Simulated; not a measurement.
# Single-point calculation of Ru (charge +0.5)

The run: single-point calculation of Ru (P6₃/mmc, 2 atoms in the cell, total charge +0.5). Method and program: DFT PBE, scalar-relativistic, plane waves, PAW, no spin polarisation.

The structure derives from a Materials Project entry. It belongs to a series of runs on one base structure; here: input drawn at random. Figures and captions count atoms from 1; the log counts them from 0 in places.

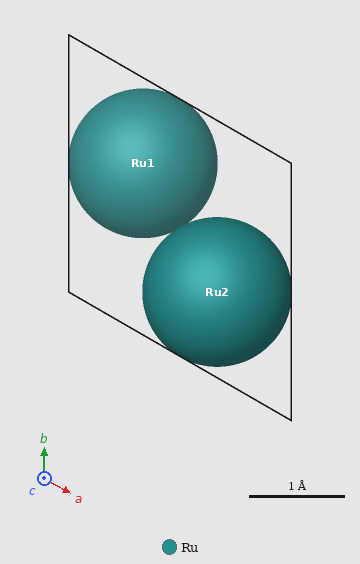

Fig. 1: The input geometry (spheres-only view of the cell of the calculation, along the c axis; atoms are numbered from 1 in the order of the input).

Results in brief

| quantity | value |
| --- | --- |
| outcome | converged |
| space group (tolerance 0.01 Å) | P6₃/mmc (194) |
| electrons treated | 31.500 |
| free energy | −11768.0615 eV |
| Fermi energy | 23.530 eV |
| gap on the k-point mesh | none (metallic) |
| pressure | 17.52 GPa |
| largest force (length of the vector) | under 0.001 eV/Å |
| hardware | 1 thread of an x86-64 CPU, shared host |
| wall time | 1.1 s |
| peak memory | 0.27 GiB |

The program warns: the cutoff is below the recommended one.

Input
```yaml
crystal:
  lattice:
    - [2.7078263433, 0.0, 0.0]
    - [-1.3539131716, 2.3450464023, 0.0]
    - [0.0, 0.0, 4.26810178]
  atoms:
    - { symbol: Ru, position: [0.3333333333, 0.6666666667, 0.25] }
    - { symbol: Ru, position: [0.6666666667, 0.3333333333, 0.75] }
total_charge: 0.5
basis:
  ecutwfc: "11 Ha"
kpoints:
  mp_grid: { kspacing: 1.1 }
hamiltonian:
  xc: pbe
scf:
  occupations: { method: gaussian, width: 0.1 }
output:
  forces: true
  stress: true
  eigenvalues: true
```

Command:
```bash
dft run input.yaml --threads 1 --pin off --max-ram 1331MiB --backend cpu --events-out ev --progress --plain --runs-dir out
```

Output
```
Warning: basis.ecutwfc = 299.325248705868 eV is below the records' recommended 420 eV, and the density's cutoff is lower with it unless basis.ecutrho_ratio is high enough to keep the records' density cutoff: compare with a run at a higher cutoff
Engine: dft, x86_64-unknown-linux-gnu
Pseudopotentials: kind: paw
Pseudopotential: Ru, paw, valence charge 16, recommended cutoff 420 eV (normal), Ru.paw
Functional definition: PBE
  parameter kappa = 0.804
  parameter beta = 0.06672455060314922
  exchange = pbe_x(kappa = kappa, mu = beta*pi^2/3)
  correlation = pbe_c(beta = beta)
Crystal: 2 atoms, lattice volume = 27.102 Å³
Basis set: ecut = 299.325248705868 eV, 313 PW (Γ), exchange–correlation on 32×32×50 points (8 copies of the dense FFT grid, shifted against one another)
Bands: 20, of which v1, the nominal top of the filled ones, is band 16 counted from 1 (15 counted from 0)
Symmetry: 24 space group operations
Space group: P63/mmc (ITA 194), of the structure as read, at distance tolerance 3.0e-5 Å
k-points: 6 of 18
Non-local potential: Ru, projectors of the file, l = 0: 3, l = 1: 2, l = 2: 2, l = 3: 1
PAW form: soft (Blöchl's): semilocal exchange-correlation on the pseudo side does not see the compensation charge
PAW one-centre angular grid: Ru, 590 points (default); XC on 64 Gauss nodes
Initial density: superposition of atomic densities (neutral atoms scaled as one to the charged cell's electrons: chi_scale 0, normalization atom), corrected by the library's trained network
Initial wavefunctions: pseudopotential atomic-orbital guess
Functional: x = pbe(κ = 0.804, μ = 0.2195149727645171), c = pbe(β = 0.06672455060314922)
SCF iter   1: F=—  HF=-11768.213802 eV  |F-HF|=—  |Δ(HF+E_count)|=         —  Δρ=4.83e-2  dr2=5.28e-1  ethr=1.77e-3  ⟨swp⟩=4.8  Hψ=455  notcnv=0
preconditioner: auto → none  [insulator: Δε(μ)=1.033 eV  Ē_g=5.636 eV  σ=0.100 eV  W_gap=0.58  n_scr=8 (ndim 8)  ℏωp=28.1 eV  f_vac=0.000  D(μ)=3.68/eV (n_scr^D=54)  ε∞_Penn≈25.8]
SCF iter   2: F=—  HF=-11768.051433 eV  |F-HF|=—  |Δ(HF+E_count)|=   1.62e-1  Δρ=5.12e-3  dr2=1.45e-3  ethr=1.68e-3  ⟨swp⟩=2.7  Hψ=270  notcnv=0  defer=1
SCF iter   3: F=—  HF=-11768.058784 eV  |F-HF|=—  |Δ(HF+E_count)|=   7.35e-3  Δρ=2.73e-3  dr2=4.60e-4  ethr=4.61e-6  ⟨swp⟩=2.3  Hψ=194  notcnv=0  defer=1
SCF iter   4: F=—  HF=-11768.061480 eV  |F-HF|=—  |Δ(HF+E_count)|=   2.70e-3  Δρ=1.48e-4  dr2=3.41e-6  ethr=1.46e-6  ⟨swp⟩=2.0  Hψ=196  notcnv=0  defer=1
SCF iter   5: F=—  HF=-11768.061488 eV  |F-HF|=—  |Δ(HF+E_count)|=   7.56e-6  Δρ=2.86e-5  dr2=8.44e-8  ethr=1.08e-8  ⟨swp⟩=2.0  Hψ=215  notcnv=0  defer=1
SCF iter   6: F=-11768.061488 eV  HF=-11768.061488 eV  |F-HF|=9.09e-12  |Δ(HF+E_count)|=   2.18e-8  Δρ=2.38e-6  dr2=4.85e-10  ethr=2.68e-10  ⟨swp⟩=2.7  Hψ=436  notcnv=0
SCF 1 converged in 6 iterations: F = -11768.061488 eV  dr2 = 4.85e-10
  greatest PAW one-centre occupation: 1.002 electrons in one spin orbital (limit 2), on the Ru atom at site 1 (counted from 0), in its partial waves of l = 0
```

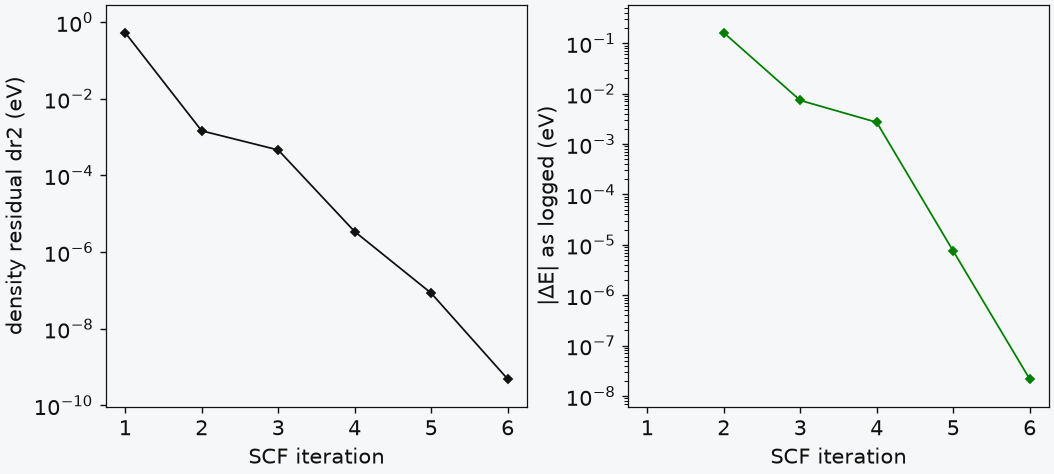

Fig. 2: Convergence of the self-consistent field: density residual dr2 and size of the energy change against the SCF iteration. The residual falls at every step.

```
SCF converged after 6 iterations
Free energy (F): -11768.061488 eV
Harris-Foulkes:  -11768.061488 eV  (|F-HF|=9.09e-12)
Internal energy: -11768.043093 eV  (E = F + TS)
E sigma→0 (E₀):  -11768.052290 eV
Entropy (-TS):   -0.018395 eV (-9.197 meV/atom)
Fermi energy:    23.530246 eV
--- Per-component energies (eV) ---
  E_band       = -121.615065
  E_kinetic    = 1016.491364
  E_local      = -2500.043987  (includes V_loc(G=0)·N_el)
  E_nonlocal   = 675.766266
  E_hartree    = 797.776350
  E_xc         = -375.696097
  E_vxc        = -471.344547  (∫ρ·V_xc dr)
  E_paw        = -6917.469533  (= ΣΔE_a)
  E_vpaw       = -438.034119  (= ΣTr[D̂ρ^β])
  E_aug_tail   = -0.002100  (compensation charges beyond the density's cutoff)
  E_ewald      = -4464.865355
  E_smearing   = -0.018395  (= −TS)
  E_closure    = 0.000000  (closes the sum)
  E_deformation_potential = 15.509910  (in the stress; not in F)
  Σ components = -11768.061488   (vs F -11768.061488, Δ=0.00e0)
--- Forces (eV/Å), atoms counted from 1 ---
  atom   1  Ru    -0.00000000    -0.00000000    -0.00000000
  atom   2  Ru     0.00000000    -0.00000000     0.00000000
  max |Σ_I F_I| component: 4.63e-18 eV/Å
--- Stress (GPa, compression-positive) ---
       29.533804      -0.000000      -0.000000
       -0.000000      29.533804       0.000000
       -0.000000       0.000000      -6.504457
  P = ⅓ Tr σ = 17.5211 GPa (175.211 kbar)
--- Band table (eV; the first three rows and the last of 6) ---
  k-point 0: bands = ["-49.9427", "-49.7361", "-20.2969", "-19.4901", "-19.4901", "-19.3234", "-19.3234", "-19.1663", "15.7613", "17.3793", "20.8276", "20.8276", "21.1071", "21.4872", "21.4872", "22.0457", "22.0457", "24.6256", "24.6256", "25.1281"]
  k-point 1: bands = ["-49.8423", "-49.8423", "-19.7513", "-19.7513", "-19.4105", "-19.4105", "-19.4105", "-19.4105", "17.6221", "17.6221", "20.6558", "20.6558", "20.6558", "20.6558", "20.9066", "20.9066", "23.9514", "23.9514", "23.9514", "23.9514"]
  k-point 2: bands = ["-49.8202", "-49.7036", "-20.0270", "-19.9876", "-19.8529", "-19.6617", "-19.4033", "-19.3337", "17.7542", "18.2014", "18.8498", "20.5875", "20.7757", "21.4334", "21.7225", "23.5451", "23.9869", "24.1635", "25.2523", "33.1395"]
  k-point 5: bands = ["-49.7231", "-49.7231", "-20.1260", "-20.1260", "-19.9005", "-19.9005", "-19.3971", "-19.3971", "18.8715", "18.8715", "19.4627", "19.4627", "20.7767", "20.7767", "22.2516", "22.2516", "24.6628", "24.6628", "32.0465", "32.0465"]
```
